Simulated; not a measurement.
# Cost against accuracy in the optics of ZnCl2 (model structure), part 2 of 2

Settings are changed, step by step, from a base run on ZnCl2 (model structure). The cell was made here by substitution or stacking, whether or not such a phase is known.

DFT, PBE, plane-wave PAW, default files, scalar-relativistic, independent-particle optical response without local fields.

So far. Step 4 (Biaxial strain, x +6.0 %, y +6.0 %): The static polarisability stays at 1.44 Å, the least direct gap goes from 4.48 to 3.89 eV, the onset goes from 4.78 to 4.02 eV and the strongest peak, at 7.56 eV before, now lies at 9.77 eV (another peak of like height takes the lead), at about the same cost. Step 5 (Sum at the mesh points, 15×15×1): The static polarisability stays at 1.44 Å and the least direct gap stays at 4.48 eV, in 52 % of the base run's time.

## 7. Open boundary along the normal

A sheet's results per area should not hang on the cell's height; this step tests that.

Contents of input.yaml:

```yaml
crystal:
  lattice:
    - [3.6011712453, 0.0046541431, 0.0]
    - [1.7925779798, 3.1208324033, 0.0]
    - [0.0, 0.0, 17.74]
  atoms:
    - { symbol: Zn, position: [0.6671709133, 0.6654930167, 0.5] }
    - { symbol: Cl, position: [-7.529e-06, -0.0011633235, 0.577104695] }
    - { symbol: Cl, position: [0.3343493557, 0.3321493568, 0.422895305] }
  periodic: [true, true, false]
kpoints:
  mp_grid: { grid: [9, 9, 1] }
scf:
  occupations: { method: fixed }
hamiltonian:
  xc: pbe
  pseudopotentials: { kind: paw }
output:
  optics:
    e_range: [0, 15]
    de: 0.05
    sigma: 0.1
    nscf_kmesh: { grid: [16, 16, 1] }
    bands: { spectra_wanted_up_to: 15 }
```

Launch:

```sh
$ dft run input.yaml --threads 4 --pin off --max-ram 8192MiB --backend cpu --events-out ev --progress --plain --runs-dir out
```

Numbers of over 12 decimals in the logs are rounded to 6 here.

The log of the run:

```text
[...]
Crystal: 3 atoms, lattice volume = 328.726 Å³
Basis set: ecut = 420 eV, 6357 PW (Γ)
Bands: 17, of which v1, the nominal top of the filled ones, is band 13 counted from 1 (12 counted from 0)
[...]
k-points: 41 of 81
[...]
SCF 1 converged in 10 iterations: F = -5481.287495 eV  dr2 = 4.64e-13
[...]
SCF converged after 10 iterations
Free energy (F): -5481.287495 eV
[...]
Fermi energy:    -7.884690 eV
[...]
(head of the table of spectra)
# eps_inf(xx yy zz) = 1.617736 1.617739 1.544449
# eps_inf_bands = all
# eps_inf_summed_bands(xx yy zz) = 1.603274 1.603277 1.529755
# eps_inf_completed(xx yy zz) = 1.617736 1.617739 1.544449
# k_sum = mesh_cells
# eps2_relative_error = 0.0007
# eps_inf_relative_error = 0.0047
# f_sum_n_eff(xx yy zz) = 13.666717 13.666513 13.610111 of n_electrons = 26.000000
# f_sum_n_eff_momentum_only(xx yy zz) = 17.299648 17.299884 17.182971
# n_bands = 57
# n_bands_set_by = photon_energy
# valid_up_to_ev = 20.499807
# evaluated_top_ev = 38.300000
# all_electron_strengths = true
# band_completion = completed
# lanczos_steps = 7
# wanted_up_to_ev = 15.000000
# change_inside_cells = 0.0002 (estimated)
```

Wall time 41 s (4 threads of Intel Xeon 6975P-C (Granite Rapids), shared host); peak memory 2.9 GiB.

Read-outs, printed or worked out from the files:

```
onset (0.5 % absorbance, or the direct gap if higher) : 4.775 eV
strongest absorbance peak                             : 7.564 eV
peak absorbance                                       : 20.31 %
bands summed                                          : 57
spectra valid up to                                   : 20.50 eV
program's estimate of the k-sum error in Im epsilon   : 0.07 %
electrons in the f-sum                                : 13.67
```

The absorbance of the free sheet has structure finer than the step of the table below, so its rows give means over 1 eV, whole bins alone (the curve runs from 0 to 15 eV). Peaks (eV: height): base run 6.3: 17.3, 7.5: 20.2, 9.2: 14.8, 10.2: 16.4, 11.2: 15.1, 12.7: 10.5; open boundary along the normal 6.3: 17.3, 7.5: 20.2, 9.2: 14.5, 10.2: 16.5, 11.2: 16.1, 12.7: 10.2.

The runs together. Table of absorbance of the free sheet by photon energy; means over each step:

| photon energy (eV) | base run (%) | open boundary along the normal (%) |
| --- | --- | --- |
| 3 | 0 | 0 |
| 4 | 0.00307 | 0.00307 |
| 5 | 2.04 | 2.04 |
| 6 | 7.22 | 7.22 |
| 7 | 10.3 | 10.2 |
| 8 | 11.9 | 11.9 |
| 9 | 9.68 | 9.68 |
| 10 | 12.3 | 12.3 |
| 11 | 11.9 | 11.9 |
| 12 | 8.85 | 9.05 |
| 13 | 8.41 | 8.15 |
| 14 | 6.17 | 6.60 |

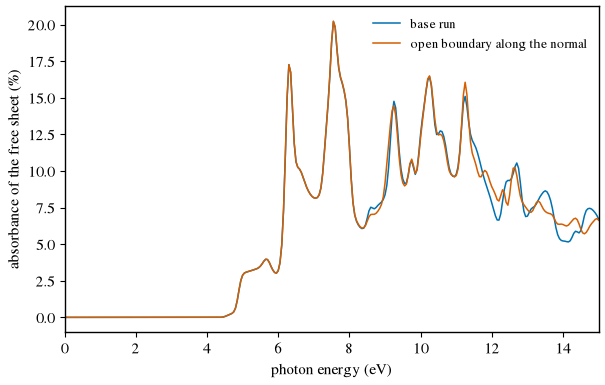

Absorbance of the free sheet against photon energy.

The static polarisability stays at 1.44 Å, the least direct gap stays at 4.48 eV, the onset stays at 4.78 eV and the strongest peak stays at 7.56 eV, at 1.8 times the base run's time.

## 8. Coarser mesh, 6×6×1

A change of the response mesh tests the sum over the zone.

input.yaml: that of step 7 with these lines changed.

```diff
@@ -9,3 +9,2 @@
     - { symbol: Cl, position: [0.3343493557, 0.3321493568, 0.422895305] }
-  periodic: [true, true, false]
 kpoints:
@@ -22,3 +21,3 @@
     sigma: 0.1
-    nscf_kmesh: { grid: [16, 16, 1] }
+    nscf_kmesh: { grid: [6, 6, 1] }
     bands: { spectra_wanted_up_to: 15 }
```

The log of the run:

```text
[...]
Crystal: 3 atoms, lattice volume = 199.226 Å³
Basis set: ecut = 420 eV, 3871 PW (Γ)
Bands: 17, of which v1, the nominal top of the filled ones, is band 13 counted from 1 (12 counted from 0)
[...]
k-points: 41 of 81
[...]
SCF 1 converged in 10 iterations: F = -5481.287468 eV  dr2 = 9.47e-13
[...]
SCF converged after 10 iterations
Free energy (F): -5481.287468 eV
[...]
Fermi energy:    -4.386364 eV
[...]
(head of the table of spectra)
# eps_inf(xx yy zz) = 2.019507 2.019483 1.898498
# eps_inf_bands = all
# eps_inf_summed_bands(xx yy zz) = 1.994823 1.994799 1.873589
# eps_inf_completed(xx yy zz) = 2.019507 2.019483 1.898498
# k_sum = mesh_cells
# eps2_relative_error = 0.0015
# eps_inf_relative_error = 0.0044
# f_sum_n_eff(xx yy zz) = 13.623482 13.622705 13.570097 of n_electrons = 26.000000
# f_sum_n_eff_momentum_only(xx yy zz) = 17.224494 17.221154 17.111705
# n_bands = 46
# n_bands_set_by = photon_energy
# valid_up_to_ev = 19.911344
# evaluated_top_ev = 38.100000
# all_electron_strengths = true
# band_completion = completed
# lanczos_steps = 9
# wanted_up_to_ev = 15.000000
# change_inside_cells = 0.0012 (estimated)
```

Wall time 6.2 s (4 threads); peak memory 0.85 GiB; 23 s of CPU time.

Numbers from this step:

* peak absorbance: 20.27 %
* bands summed: 46
* spectra valid up to: 19.91 eV
* program's estimate of the k-sum error in Im epsilon: 0.15 %
* electrons in the f-sum: 13.62

The absorbance of the free sheet has structure finer than the step of the table below, so its rows give means over 0.5 eV, whole bins alone (the curve runs from 0 to 15 eV). Peaks (eV: height): base run 6.30: 17.3, 7.55: 20.2, 9.25: 14.8, 10.25: 16.4, 11.25: 15.1, 12.70: 10.5; coarser mesh, 6×6×1 6.30: 17.2, 7.55: 20.2, 9.25: 14.8, 10.25: 16.4, 11.25: 15.1, 12.70: 10.6.

The runs together. Absorbance of the free sheet against photon energy; means over each step:

| photon energy (eV) | base run (%) | coarser mesh, 6×6×1 (%) |
| --- | --- | --- |
| 4.0 | 0 | 0 |
| 4.5 | 0.102 | 0.102 |
| 5.0 | 2.32 | 2.32 |
| 5.5 | 3.56 | 3.56 |
| 6.0 | 5.24 | 5.24 |
| 6.5 | 12.3 | 12.3 |
| 7.0 | 8.54 | 8.54 |
| 7.5 | 16.3 | 16.3 |
| 8.0 | 11.4 | 11.4 |
| 8.5 | 6.80 | 6.80 |
| 9.0 | 9.60 | 9.60 |
| 9.5 | 10.9 | 10.9 |
| 10.0 | 12.7 | 12.7 |
| 10.5 | 13.2 | 13.2 |
| 11.0 | 11.1 | 11.1 |
| 11.5 | 12.0 | 12.0 |
| 12.0 | 7.90 | 7.90 |
| 12.5 | 9.33 | 9.34 |
| 13.0 | 7.69 | 7.69 |
| 13.5 | 8.15 | 8.15 |
| 14.0 | 5.45 | 5.45 |
| 14.5 | 6.37 | 6.37 |

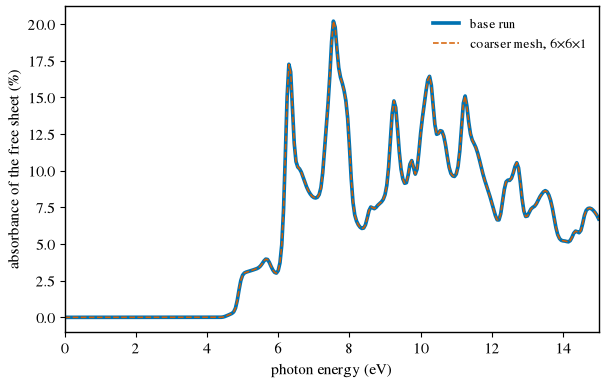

Absorbance of the free sheet against photon energy.

The static polarisability stays at 1.44 Å, the least direct gap stays at 4.48 eV, the onset stays at 4.78 eV and the strongest peak stays at 7.56 eV, in 28 % of the base run's time.

## 9. The ladder

Missteps, static runs and runs along another axis are left out of this table.

Times are for 4 threads of Intel Xeon 6975P-C (Granite Rapids), shared host. The runs compared:

| no. | run | least direct gap on the mesh (eV) | static polarisability along x (Å) | time | memory (GiB) |
| --- | --- | --- | --- | --- | --- |
| 1 | spectrum | 4.477 | 1.439 | 22 s | 1.9 |
| 2 | biaxial strain, x +6.0 %, y +6.0 % | 3.893 | 1.436 | 20 s | 1.7 |
| 3 | sum at the mesh points, 15×15×1 (k not converged) | 4.477 | 1.439 | 12 s | 1.3 |
| 4 | open boundary along the normal | 4.477 | 1.439 | 41 s | 2.9 |
| 5 | coarser mesh, 6×6×1 | 4.477 | 1.439 | 6.2 s | 0.85 |

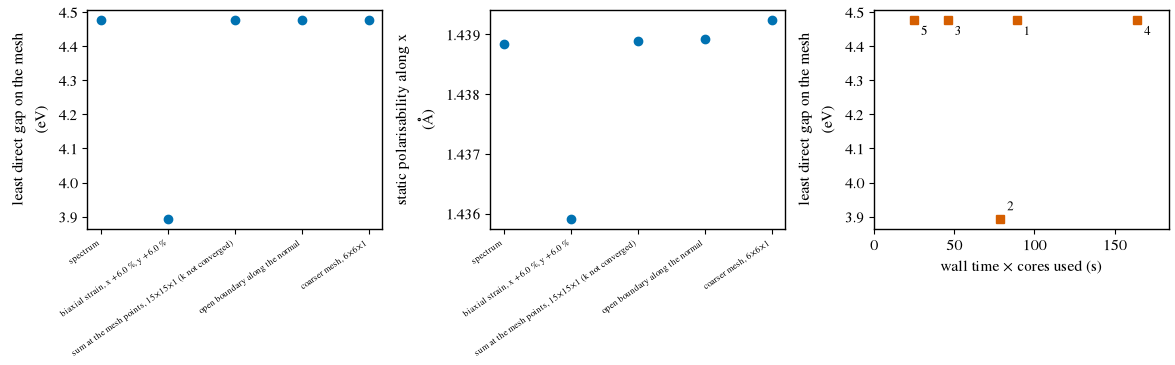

The series as plots; the last panel sets the first result against cost, with the runs numbered as in the table.

## 10. Outcome

```json
{
  "static polarisability along x": "1.44 Å",
  "onset (0.5 % absorbance, or the direct gap if higher)": "4.78 eV",
  "strongest absorbance peak": "7.56 eV",
  "peak absorbance": "20.3 %"
}
```

In words: The static polarisability changes by under 1 % in “biaxial strain, x +6.0 %, y +6.0 %”, “coarser mesh, 6×6×1”, “open boundary along the normal” and “sum at the mesh points, 15×15×1”. In the base run the highest peak of the absorbance is 20.3 % of normally incident light, at 7.56 eV (E ∥ x, up to 15 eV). Across the runs of step 9 the least direct gap on the mesh runs from 3.89 eV (biaxial strain, x +6.0 %, y +6.0 %) to 4.48 eV (open boundary along the normal), while the wall time spans a factor of 6.6. Excitons and phonon-assisted transitions are missing, and so are local fields; PBE gaps are as a rule too small, which pulls the onset down and the polarisability up. In the base run ε includes the program's bounded estimate of what the bands above those summed add. In the base run the cell is 17.7 Å high, and the in-plane polarisability is (ε − 1) times that height over 4π; a run in another cell uses its own height.

[Logs are printed without paths, hosts, clocks, repeated set-up lines and the standing remarks that a program may print on its own settings, such as how far it seeks lower states.]

[Hosts, paths, dates, database ids (printed as entryN), source tags and the programs' standing remarks are cut or masked in the printed files.]
